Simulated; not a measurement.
**Geometry relaxation of COS**

- system: COS
- method: RKS PBE0-D4/def2-TZVP

Figures and captions count atoms from 1; the log counts them from 0 in places.

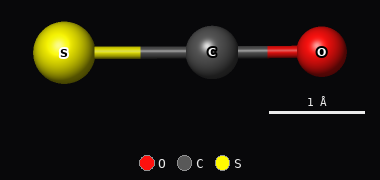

*The structure as given in the input (ball-and-stick view, seen on its broad side).*

Bond lengths as drawn: C–O 1.15 Å and C–S 1.56 Å.

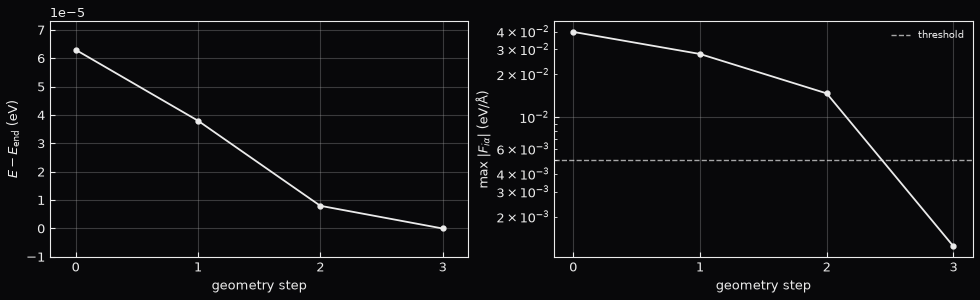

*Progress of the relaxation, step by step (the first geometry is step 0 here and step 1 in the log).*

The atoms keep their places after the best rigid fit (all moves are under 0.005 Å). After 3 geometry steps the energy has fallen by next to nothing (0.0 eV). The largest force component goes from 0.04 to 0.0012 eV/Å.

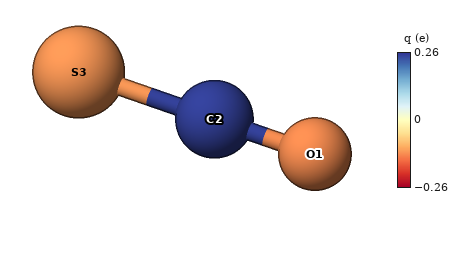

*Mulliken charges, as the colour of each atom (ball-and-stick view, seen at an oblique angle; atoms are numbered from 1 in the order of the input; Mulliken charges depend strongly on the basis).*

By element: O −0.13, C +0.25 and S −0.12 e.

The input that produced these results follows, with the program's output.

## The input
```yaml
crystal:
  periodic: [false, false, false]
  atoms:
    - {symbol: O, position_ang: [-0.942873, -0.882199, 1.385152]}
    - {symbol: C, position_ang: [-0.110918, -0.111629, 1.587705]}
    - {symbol: S, position_ang: [1.013046, 0.929362, 1.869338]}
basis:
  gaussian: {orbitals: def2-TZVP}
hamiltonian: {xc: pbe0, dispersion: d4}
relax: {f_tol: 0.005, max_steps: 200}
```

Launch command:
```bash
dft run in.yaml --threads 4 --pin off --events-out ev --progress --plain --max-ram 9574MiB
```

## Log
```
Functional definition: PBE0
  name "PBE0"
  cite "Adamo & Barone, J. Chem. Phys. 110, 6158 (1999) doi:10.1063/1.478522"
  cite "Perdew, Burke & Ernzerhof, Phys. Rev. Lett. 77, 3865 (1996) doi:10.1103/PhysRevLett.77.3865"
  parent pbe
  parameter a = 0.25
  parameter kappa = 0.804
  parameter beta = 0.06672455060314922
  exchange = (1 - a)*pbe_x(kappa = kappa, mu = beta*pi^2/3) + a*exact_x
  correlation = pbe_c(beta = beta)
602 factors; their error is unknown
mean field evaluation 1: about -13910.7348 eV, gradient 4.3e1 eV
mean field evaluation 2: about -13896.2296 eV, gradient 9.3e1 eV
mean field evaluation 4: about -13914.0531 eV, gradient 6.7e0 eV
mean field evaluation 8: about -13914.2002 eV, gradient 1.9e-1 eV
mean field evaluation 16: about -13914.2003 eV, gradient 4.0e-5 eV
mean field -13914.20026424 eV, -511.3374283271 hartree, gradient 4.0e-5 eV, S^2 0.000000; 0 other end points of the search recorded, 0 dependent functions left out
the calculation of the forces begins
reference -13914.20028189 eV, -511.3374289758 hartree; 15, 15 occupied and 84, 84 virtual orbitals, 602 factors
relax step   1: F+E_penalty+E_count = -13914.23926301 eV  Δ(F+E_penalty+E_count) = +0.000e0 eV  max|allowed force component| = 3.978e-2 eV/Å  Δτ_max = 0.0000 Å  (27 SCF iters, accepted)
these checks for a lower state are left out or cut short: starts, cluster_reference, orbital_swaps, neighbouring_geometries, increment
602 factors; their error is unknown
mean field -13914.20029034 eV, -511.3374292864 hartree, gradient 1.8e-5 eV, S^2 0.000000; 0 other end points of the search recorded, 0 dependent functions left out
the calculation of the forces begins
reference -13914.20030799 eV, -511.3374299350 hartree; 15, 15 occupied and 84, 84 virtual orbitals, 602 factors
relax step   2: F+E_penalty+E_count = -13914.23928816 eV  Δ(F+E_penalty+E_count) = -2.515e-5 eV  max|allowed force component| = 2.783e-2 eV/Å  Δτ_max = 0.0004 Å  (32 SCF iters, accepted)
these checks for a lower state are left out or cut short: starts, cluster_reference, orbital_swaps, neighbouring_geometries, increment
602 factors; their error is unknown
mean field evaluation 32: about -13914.2003 eV, gradient 1.8e-5 eV
mean field -13914.20032065 eV, -511.3374304000 hartree, gradient 1.8e-5 eV, S^2 0.000000; 0 other end points of the search recorded, 0 dependent functions left out
the calculation of the forces begins
reference -13914.20033830 eV, -511.3374310487 hartree; 15, 15 occupied and 84, 84 virtual orbitals, 602 factors
relax step   3: F+E_penalty+E_count = -13914.23931816 eV  Δ(F+E_penalty+E_count) = -3.000e-5 eV  max|allowed force component| = 1.471e-2 eV/Å  Δτ_max = 0.0011 Å  (32 SCF iters, accepted)
these checks for a lower state are left out or cut short: starts, cluster_reference, orbital_swaps, neighbouring_geometries, increment
602 factors; their error is unknown
mean field -13914.20032744 eV, -511.3374306496 hartree, gradient 1.8e-5 eV, S^2 0.000000; 0 other end points of the search recorded, 0 dependent functions left out
the calculation of the forces begins
reference -13914.20034509 eV, -511.3374312983 hartree; 15, 15 occupied and 84, 84 virtual orbitals, 602 factors
relax step   4: F+E_penalty+E_count = -13914.23932552 eV  Δ(F+E_penalty+E_count) = -7.362e-6 eV  max|allowed force component| = 1.238e-3 eV/Å  Δτ_max = 0.0007 Å  (32 SCF iters, accepted)
602 factors; their error is unknown
mean field -13914.20032744 eV, -511.3374306496 hartree, gradient 1.8e-5 eV, S^2 0.000000; 1 other end points of the search recorded, 0 dependent functions left out
the calculation of the forces begins
reference -13914.20034509 eV, -511.3374312983 hartree; 15, 15 occupied and 84, 84 virtual orbitals, 602 factors
Total energy: -13914.23934317 eV, -511.3388644514 hartree
Atom 0 at    -0.942857    -0.882177     1.383869 Å, force    -0.001217    -0.001127    -0.000362 eV/Å
Atom 1 at    -0.111077    -0.111788     1.589906 Å, force    -0.000020    -0.000019     0.000100 eV/Å
Atom 2 at     1.013188     0.929499     1.868420 Å, force     0.001238     0.001147     0.000262 eV/Å
Dipole moment:     0.105570     0.097779     0.026150 e Å
```

## Trajectory as extended XYZ (Å, eV, eV/Å), 4 frames, from step=1 to step=4
```
3
Properties=species:S:1:pos:R:3:forces:R:3 step=1 energy=-13914.23926
O    -0.9429   -0.8822    1.3852   -0.0268  -0.0247  -0.0256
C    -0.1109   -0.1116    1.5877    0.0271   0.0249   0.0398
S     1.0130    0.9294    1.8693   -0.0003  -0.0002  -0.0142
3
Properties=species:S:1:pos:R:3:forces:R:3 step=2 energy=-13914.23929
O    -0.9430   -0.8823    1.3849   -0.0007  -0.0006  -0.0159
C    -0.1109   -0.1116    1.5881    0.0019   0.0016   0.0278
S     1.0131    0.9294    1.8692   -0.0012  -0.0010  -0.0119
3
Properties=species:S:1:pos:R:3:forces:R:3 step=3 energy=-13914.23932
O    -0.9430   -0.8823    1.3843    0.0139   0.0129  -0.0028
C    -0.1109   -0.1117    1.5892   -0.0147  -0.0137   0.0072
S     1.0132    0.9295    1.8687    0.0008   0.0007  -0.0044
3
Properties=species:S:1:pos:R:3:forces:R:3 step=4 energy=-13914.23933
O    -0.9429   -0.8822    1.3839   -0.0012  -0.0011  -0.0004
C    -0.1111   -0.1118    1.5899    0.0000   0.0000   0.0001
S     1.0132    0.9295    1.8684    0.0012   0.0011   0.0003
```

## Results in brief

```json
{"quantity": "outcome", "value": "converged"}
{"quantity": "total energy", "value": "−13914.2393 eV"}
{"quantity": "mean-field energy", "value": "−13914.2003 eV"}
{"quantity": "dispersion energy", "value": "−0.0390 eV"}
{"quantity": "SCF solution under orbital rotations", "value": "stable"}
{"quantity": "largest force (length of the vector) at the end", "value": "0.002 eV/Å"}
{"quantity": "dipole moment", "value": "0.70 D"}
{"quantity": "hardware", "value": "4 threads of Arm Neoverse V1, 23 GiB of memory available, shared host"}
{"quantity": "wall time", "value": "2.6 s (CPU time 8.9 s)"}
{"quantity": "peak memory", "value": "0.41 GiB"}
```
